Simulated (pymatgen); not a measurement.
# Site occupancy in a powder pattern: Cu for Mn in MnF₄

MnF₄, orthorhombic, space group Pbam (No. 55), with a = 4.552 Å, b = 8.942 Å and c = 2.905 Å (computed by DFT). Kinematic patterns for neutrons of 2.0775 Å, with 30 % of the Mn atoms replaced at random by Cu. Each pattern is scaled to its strongest line.

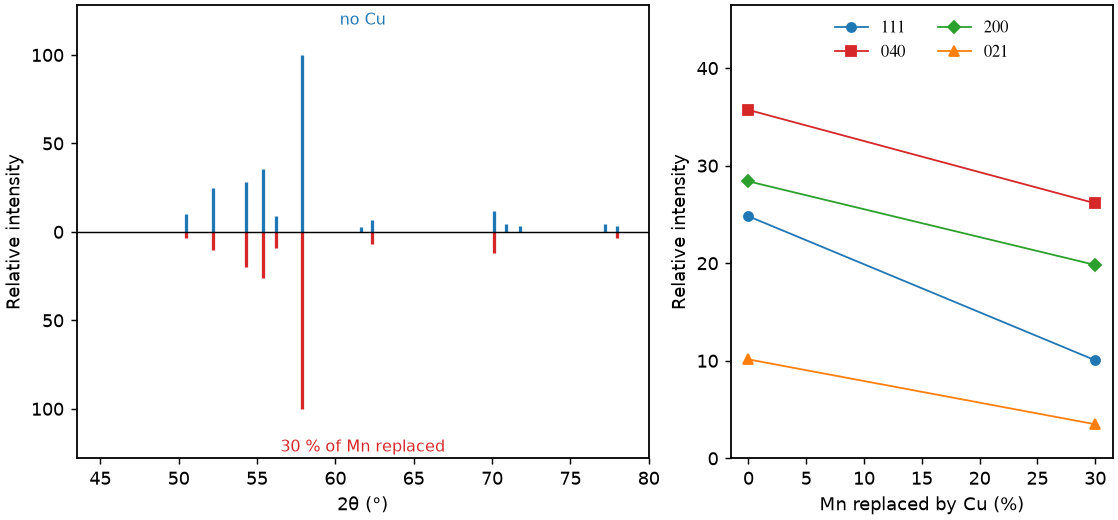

(111) at 52.19° changes most, from 25 % of the strongest line to 10 %. For neutrons Mn has a scattering length of −3.7 fm and Cu one of 7.7 fm, so the site's average goes to −0.3 fm. The cell was kept fixed, so the lines stay where they are; in a real solid solution the lattice constants would change too and shift them. The structure is taken as given: this run doesn't tell whether it is the form that the compound takes at room conditions.

Run times and hardware (pymatgen, neutron powder pattern, MnF4): 2 runs, 3 s each, on 1 thread of Arm Neoverse N1, shared host.
